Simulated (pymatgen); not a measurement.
# VF₃ seen with X-rays and with neutrons

VF₃ (space group P1̄, No. 2), a = 5.052 Å, b = 5.059 Å, c = 5.302 Å, α = 62.2°, β = 62.1° and γ = 60.5° (computed by DFT). Both patterns were computed from this one structure by kinematic theory, for Cu Kα₁ radiation (1.5406 Å) and neutrons of 1.494 Å (nuclear scattering alone). The axis Q = 4π sin θ/λ doesn’t depend on the wavelength, so lines of the same planes stand at the same place.

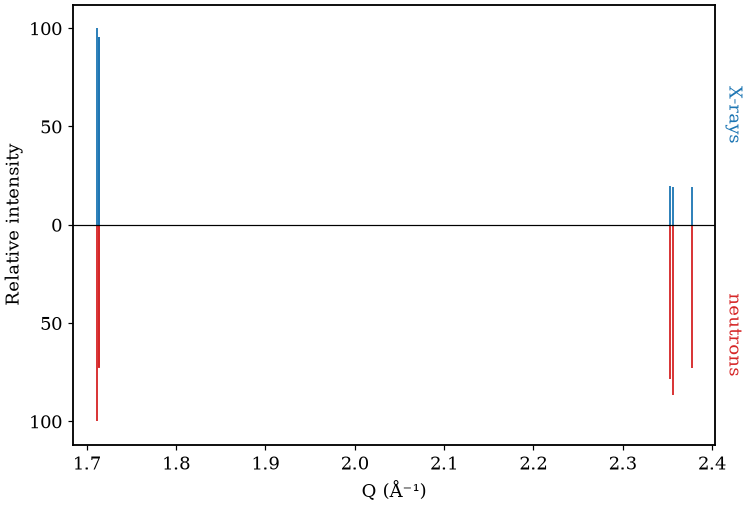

(110), at d = 3.672 Å, is the strongest line with both in the range shown. (101̄) goes from 19 % with X-rays to 87 % with neutrons. X-rays scatter from electrons, so V with 23 of them outweighs F with 9, and the atoms' scattering falls off towards high Q. Neutrons scatter from nuclei, without such a fall-off, and with scattering lengths that have nothing to do with the number of electrons: −0.4 fm for V and 5.7 fm for F. The negative sign of V means a phase opposite to that of the other nuclei. The X-ray pattern was computed with the atoms at rest, the neutron pattern with B factors of 0.6 to 0.7 Å². Both patterns are scaled to their strongest line in the range shown; lines under about 1 % are missing. The run says nothing on whether this crystal structure is the stable one.

Measured cost of the runs behind these results (pymatgen, VF3), all on 1 thread of Arm Neoverse V2, shared host:

| run | wall time |
| --- | --- |
| X-ray powder pattern | 1.2 s |
| neutron powder pattern | 1.2 s |
